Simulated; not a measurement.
# CH2N (quartet): correlated methods under varied settings at a displaced geometry (v2)

What do other methods and options give for CH2N (quartet) at this geometry, and how long do they take?

The runs use an electronic-structure code, Gaussian basis; the settings change from run to run.

22 further runs of the same task are left out: 10 that didn't finish, 12 set aside as unsound or not needed.

### 1 The geometry

The geometry is a PBE0/def2-TZVP stationary point (not a proven minimum) with its atoms shifted at random (size 0.100 Å).

4 atoms, charge 0, spin multiplicity 4.

Atoms are counted from 1 here; the program's logs count them from 0.

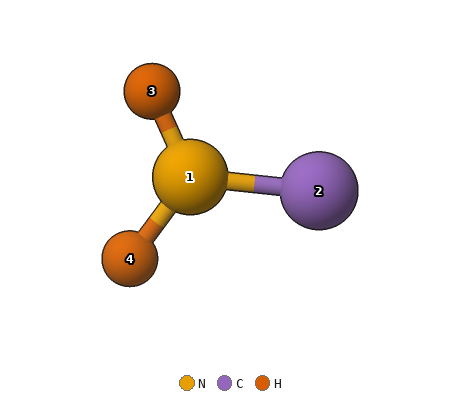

The geometry (nitrogen amber, carbon purple, hydrogen orange); atoms are numbered from 1 in the order of the file.

Coordinates:

```xyz
4

N     0.0740    0.0001    0.5422
C    -0.0909    0.0085   -0.8114
H    -0.0143    0.8393    1.0578
H     0.0689   -0.9425    1.0760
```

### 2 HF/cc-pVDZ

File in.yaml:

```yaml
crystal:
  periodic: [false, false, false]
  atoms:
    - {symbol: N, position_ang: [0.073998, 0.000129, 0.542194]}
    - {symbol: C, position_ang: [-0.090877, 0.008503, -0.811362]}
    - {symbol: H, position_ang: [-0.014256, 0.839342, 1.057760]}
    - {symbol: H, position_ang: [0.068852, -0.942454, 1.075974]}
basis:
  gaussian: {orbitals: cc-pVDZ, fitting: {mean_field: def2-universal-jkfit}, point_charges: [{charge: -0.50, position_ang: [3.284, -0.749, 0.741]}]}
magnetization: {spin_polarized: true, initial_magnetization: 3}
hamiltonian: {xc: hf}
scf: {lower_state_search: off}
output: {orbitals: {seedname: orbitals}}
```

Started as:

```console
dft run in.yaml --threads 1 --pin off --events-out ev --progress --plain --max-ram 2393MiB
```

Output:

```text
Functional definition: HF
  name "HF"
  cite "Fock, Z. Phys. 61, 126 (1930) doi:10.1007/BF01340294"
  parent pbe
  exchange = exact_x
  correlation = 0
these checks for a lower state are left out or cut short: stability, starts, cluster_reference, orbital_swaps, neighbouring_geometries, increment
188 factors; integrals over basis functions are off by at most 2.3e-1 eV
mean field evaluation 1: about -2536.1374 eV, gradient 1.3e1 eV
mean field evaluation 2: about -2537.7296 eV, gradient 5.3e0 eV
mean field evaluation 4: about -2538.3280 eV, gradient 1.7e0 eV
mean field evaluation 8: about -2538.4457 eV, gradient 4.3e-3 eV
mean field -2538.44573251 eV, -93.2861600496 hartree, gradient 2.3e-6 eV, S^2 3.758311; 0 other end points of the search recorded, 0 dependent functions left out
reference -2538.44573251 eV, -93.2861600496 hartree; 9, 6 occupied and 29, 32 virtual orbitals, 188 factors
Total energy: -2538.44573251 eV, -93.2861600496 hartree
Checks for a lower state left out: stability, starts, cluster_reference, orbital_swaps, neighbouring_geometries, increment
```

It took 0.06 s on 1 thread of Arm Neoverse V2, shared host.

From the report: ⟨S²⟩ of the determinant 3.758 (pure quartet: 3.75).

### 3 CCSD(T) on UHF/cc-pVDZ

File in.yaml:

```yaml
crystal:
  periodic: [false, false, false]
  atoms:
    - {symbol: N, position_ang: [0.073998, 0.000129, 0.542194]}
    - {symbol: C, position_ang: [-0.090877, 0.008503, -0.811362]}
    - {symbol: H, position_ang: [-0.014256, 0.839342, 1.057760]}
    - {symbol: H, position_ang: [0.068852, -0.942454, 1.075974]}
basis:
  gaussian: {orbitals: cc-pVDZ}
magnetization: {spin_polarized: true, initial_magnetization: 3}
correlation: {method: ccsd_t, electrons: valence}
scf: {lower_state_search: off}
```

Same command.

Output (excerpt; [...] marks lines left out):

```text
Functional definition: HF
  name "HF"
  cite "Fock, Z. Phys. 61, 126 (1930) doi:10.1007/BF01340294"
  parent pbe
[...]
356 factors; integrals over basis functions are off by at most 1.6e-3 eV
[...]
mean field -2538.53544947 eV, -93.2894570871 hartree, gradient 1.6e-6 eV, S^2 3.758065; 0 other end points of the search recorded, 0 dependent functions left out
2 core orbitals not correlated: weight in the atoms' cores, before any rotation towards them, 1.000 or more for the frozen orbitals, at most 0.000 for the correlated occupied ones
reference -2538.53544947 eV, -93.2894570871 hartree; 7, 4 occupied and 29, 32 virtual orbitals, 356 factors
second order -6.15150980 eV of doubles, -0.00000000 eV of singles
cycle   1  -6.53082995 eV  change   -3.8e-1 eV  update   5.3e-2
[...]
cycle  12  -6.76075746 eV  change    2.1e-6 eV  update   1.4e-5
perturbative correction -0.15809786 eV, -0.0058099893 hartree
Total energy: -2545.45430480 eV, -93.5437203304 hartree
Checks for a lower state left out: stability, starts, cluster_reference, orbital_swaps, neighbouring_geometries, increment
```

Run time: 0.48 s. Hardware: 1 thread of Arm Neoverse V2, shared host.

From the report: ⟨S²⟩ of the determinant 3.758 (pure quartet: 3.75); correlation -6.9189 eV; T1 0.017; largest double amplitude 0.03.

### 4 HF/6-31G

in.yaml, as its differences from that of step 3:

```diff
@@ -8,5 +8,5 @@
 basis:
-  gaussian: {orbitals: cc-pVDZ}
+  gaussian: {orbitals: 6-31G}
 magnetization: {spin_polarized: true, initial_magnetization: 3}
-correlation: {method: ccsd_t, electrons: valence}
-scf: {lower_state_search: off}
+hamiltonian: {xc: hf}
+output: {orbitals: {seedname: orbitals}}
```

Same command.

Output:

```text
Functional definition: HF
  name "HF"
  cite "Fock, Z. Phys. 61, 126 (1930) doi:10.1007/BF01340294"
  parent pbe
  exchange = exact_x
  correlation = 0
323 factors; integrals over basis functions are off by at most 2.3e-4 eV
mean field evaluation 1: about -2535.4072 eV, gradient 1.3e1 eV
mean field evaluation 2: about -2535.4116 eV, gradient 1.3e1 eV
mean field evaluation 4: about -2537.3951 eV, gradient 2.7e0 eV
mean field evaluation 8: about -2537.5682 eV, gradient 2.6e-1 eV
mean field -2537.56996540 eV, -93.2539762019 hartree, gradient 1.8e-5 eV, S^2 3.757316; 0 other end points of the search recorded, 0 dependent functions left out
reference -2537.56996540 eV, -93.2539762019 hartree; 9, 6 occupied and 13, 16 virtual orbitals, 323 factors
Total energy: -2537.56996540 eV, -93.2539762019 hartree
```

Run time: 0.09 s. Hardware: 1 thread of Arm Neoverse V2, shared host.

From the report: ⟨S²⟩ of the determinant 3.757 (pure quartet: 3.75).

### 5 BCCD/cc-pVDZ

in.yaml, as its differences from that of step 4:

```diff
@@ -8,5 +8,5 @@
 basis:
-  gaussian: {orbitals: 6-31G}
-magnetization: {spin_polarized: true, initial_magnetization: 3}
-hamiltonian: {xc: hf}
-output: {orbitals: {seedname: orbitals}}
+  gaussian: {orbitals: cc-pVDZ}
+magnetization: {spin_polarized: false, initial_magnetization: 3}
+hamiltonian: {xc: {name: r2SCAN}}
+correlation: {method: bccd, electrons: valence, diis_vectors: 4}
```

Launched as before.

Output (excerpt; [...] marks lines left out):

```text
Functional definition: r2SCAN
  name "r2SCAN"
  cite "Furness, Kaplan, Ning, Perdew & Sun, J. Phys. Chem. Lett. 11, 8208 (2020) doi:10.1021/acs.jpclett.0c02405"
  cite "Furness, Kaplan, Ning, Perdew & Sun, J. Phys. Chem. Lett. 11, 9248 (2020) doi:10.1021/acs.jpclett.0c03077"
  parent r2scan
[...]
356 factors; integrals over basis functions are off by at most 1.6e-3 eV
[...]
mean field -2551.06187124 eV, -93.7497945963 hartree, gradient 5.6e-6 eV, S^2 3.750000; 0 other end points of the search recorded, 0 dependent functions left out
[...]
2 core orbitals not correlated: weight in the atoms' cores, before any rotation towards them, 1.000 or more for the frozen orbitals, at most 0.000 for the correlated occupied ones
reference -2538.16707392 eV, -93.2759195350 hartree; 7, 4 occupied and 29, 32 virtual orbitals, 356 factors
second order -6.45786647 eV of doubles, -0.23502192 eV of singles
cycle   1  -6.91794895 eV  change   -2.3e-1 eV  update   4.8e-2
[...]
cycle  12  -7.09547268 eV  change    6.7e-7 eV  update   1.2e-5
Total energy: -2545.26254660 eV, -93.5366733466 hartree
```

Run time: 1.8 s. Hardware: 1 thread of Arm Neoverse V2, shared host.

From the report: correlation -7.0955 eV; largest double amplitude 0.03.

### 6 MRCISD+Q(5,8)/6-31G

in.yaml, as its differences from that of step 5:

```diff
@@ -8,5 +8,5 @@
 basis:
-  gaussian: {orbitals: cc-pVDZ}
+  gaussian: {orbitals: 6-31G}
 magnetization: {spin_polarized: false, initial_magnetization: 3}
-hamiltonian: {xc: {name: r2SCAN}}
-correlation: {method: bccd, electrons: valence, diis_vectors: 4}
+correlation: {method: fic_mrcisd_q, electrons: valence, active_space: {window: {electrons: 5, orbitals: 8}}}
+accuracy: high
```

The command is unchanged.

Output (excerpt; [...] marks lines left out):

```text
Functional definition: HF
  name "HF"
  cite "Fock, Z. Phys. 61, 126 (1930) doi:10.1007/BF01340294"
  parent pbe
[...]
547 factors; integrals over basis functions are off by at most 3.4e-9 eV
[...]
mean field -2537.48753998 eV, -93.2509471234 hartree, gradient 2.6e-8 eV, S^2 3.750000; 1 other end points of the search recorded, 0 dependent functions left out
reference -2537.48753998 eV, -93.2509471234 hartree; 9, 6 occupied and 13, 16 virtual orbitals, 547 factors
state -2538.35270145 eV, -93.2827412212 hartree
contracted CI cycle   1: correlation 0.00000000 eV, 0.0000000000 hartree, residual 1.59e1 eV
contracted CI cycle   2: correlation -3.10941026 eV, -0.1142687196 hartree, residual 3.06e0 eV
contracted CI cycle   3: correlation -3.26299840 eV, -0.1199129796 hartree, residual 7.92e-1 eV
contracted CI cycle   4: correlation -3.27431669 eV, -0.1203289188 hartree, residual 2.07e-1 eV
[...]
contracted CI cycle  10: correlation -3.37067138 eV, -0.1238698884 hartree, residual 7.19e-4 eV
contracted CI cycle  11: correlation -3.37067139 eV, -0.1238698888 hartree, residual 2.78e-4 eV
contracted CI cycle  12: correlation -3.37067139 eV, -0.1238698889 hartree, residual 1.20e-4 eV
contracted CI cycle  13: correlation -3.37067139 eV, -0.1238698889 hartree, residual 4.78e-5 eV
contracted CI cycle  14: correlation -3.37067139 eV, -0.1238698889 hartree, residual 1.62e-5 eV
contracted CI cycle  15: correlation -3.37067139 eV, -0.1238698889 hartree, residual 5.35e-6 eV
contracted CI cycle  16: correlation -3.37067139 eV, -0.1238698889 hartree, residual 2.12e-6 eV
state -2538.25019798 eV, -93.2789742878 hartree; corrected -2541.79948049 eV, -93.4094080143 hartree
state -2538.25019798 eV, -93.2789742878 hartree; corrected -2541.79948049 eV, -93.4094080143 hartree
WARN: the results are in doubt because another end's mean lies 0.103 eV lower, and its corrected mean 0.002 eV higher
Total energy: -2541.79948049 eV, -93.4094080143 hartree
In doubt: another end's mean lies 0.103 eV lower, and its corrected mean 0.002 eV higher
```

Run time: 7.5 s. Hardware: 1 thread of Arm Neoverse V2, shared host; peak memory 0.26 GiB.

From the report: 560 determinants; active occupations 1.98, 1.00, 1.00, 1.00, 0.02, 0.00, 0.00, 0.00. The program marks this result as in doubt; its last lines say why.

### 7 CCSDT(Q) on ROHF/6-31G

in.yaml, as its differences from that of step 6:

```diff
@@ -8,5 +8,6 @@
 basis:
-  gaussian: {orbitals: 6-31G}
+  gaussian: {orbitals: 6-31G, fitting: {mean_field: def2-universal-jkfit}}
 magnetization: {spin_polarized: false, initial_magnetization: 3}
-correlation: {method: fic_mrcisd_q, electrons: valence, active_space: {window: {electrons: 5, orbitals: 8}}}
+correlation: {method: ccsdt_q, electrons: outside_noble_gas}
 accuracy: high
+output: {forces: true}
```

Launched as before.

Output (excerpt; [...] marks lines left out):

```text
Functional definition: HF
  name "HF"
  cite "Fock, Z. Phys. 61, 126 (1930) doi:10.1007/BF01340294"
  parent pbe
[...]
188 factors; integrals over basis functions are off by at most 3.4e-2 eV
[...]
mean field -2537.48612859 eV, -93.2508952557 hartree, gradient 1.0e-8 eV, S^2 3.750000; 1 other end points of the search recorded, 0 dependent functions left out
[...]
2 core orbitals not correlated: weight in the atoms' cores, before any rotation towards them, 1.000 or more for the frozen orbitals, at most 0.000 for the correlated occupied ones
reference -2537.48612859 eV, -93.2508952557 hartree; 7, 4 occupied and 13, 16 virtual orbitals, 188 factors
second order -3.74130381 eV of doubles, -0.05231623 eV of singles
cycle   1  -4.07115362 eV  change   -2.8e-1 eV  update   5.4e-2
[...]
cycle  28  -4.34730816 eV  change   7.9e-10 eV  update  8.0e-10
perturbative correction -0.00983759 eV, -0.0003615246 hartree
[...]
Total energy: -2541.84327433 eV, -93.4110174084 hartree
Atom 0 at     0.073998     0.000129     0.542194 Å, force     0.500262    -3.117319     2.535049 eV/Å
Atom 1 at    -0.090877     0.008503    -0.811362 Å, force    -0.298182    -0.032194    -2.199119 eV/Å
Atom 2 at    -0.014256     0.839342     1.057760 Å, force    -0.148378     0.788116     0.792539 eV/Å
Atom 3 at     0.068852    -0.942454     1.075974 Å, force    -0.053703     2.361397    -1.128469 eV/Å
Dipole moment:    -0.062686    -0.015216     0.284790 e Å
```

Run time: 20 s. Hardware: 1 thread of Arm Neoverse V2, shared host; peak memory 0.39 GiB.

From the report: correlation -4.3571 eV; T1 0.018; largest double amplitude 0.03.

### 8 The runs in one table

Where basis and cores are those of an earlier UCCSDT(Q)/cc-pVDZ run (-2545.4826 eV), and the state is the same kind, the miss against it is given. † marks a result that the program doubts.

```csv
level,correlated,functions,energy (eV),from UCCSDT(Q) (meV),time
HF/cc-pVDZ (beside a point charge),,38,-2538.4457,,0.06 s
CCSD(T) on UHF/cc-pVDZ,valence,38,-2545.4543,28.3,0.48 s
HF/6-31G,,22,-2537.5700,,0.09 s
BCCD/cc-pVDZ (on r2SCAN orbitals),valence,38,-2545.2625,220.0,1.8 s
"MRCISD+Q(5,8)/6-31G †",valence,22,-2541.7995,,7.5 s
CCSDT(Q) on ROHF/6-31G,outside noble gas,22,-2541.8433,,20 s
```

### 9 Summary of results

| quantity | value |
| --- | --- |
| runs | 6 |
| quickest | HF/cc-pVDZ (beside a point charge), 0.06 s |
| slowest | CCSDT(Q) on ROHF/6-31G, 20 s |

What this shows: Total energies in different bases, with other cores or another treatment of relativity can't be set against each other. CCSDT(Q) on ROHF/6-31G took 326 times as long as HF/cc-pVDZ (beside a point charge); the jobs differ in more than the method. Among the correlated runs with a miss given, it spans +28 to +220 meV. Cores frozen from Kohn-Sham orbitals shift the total energy.
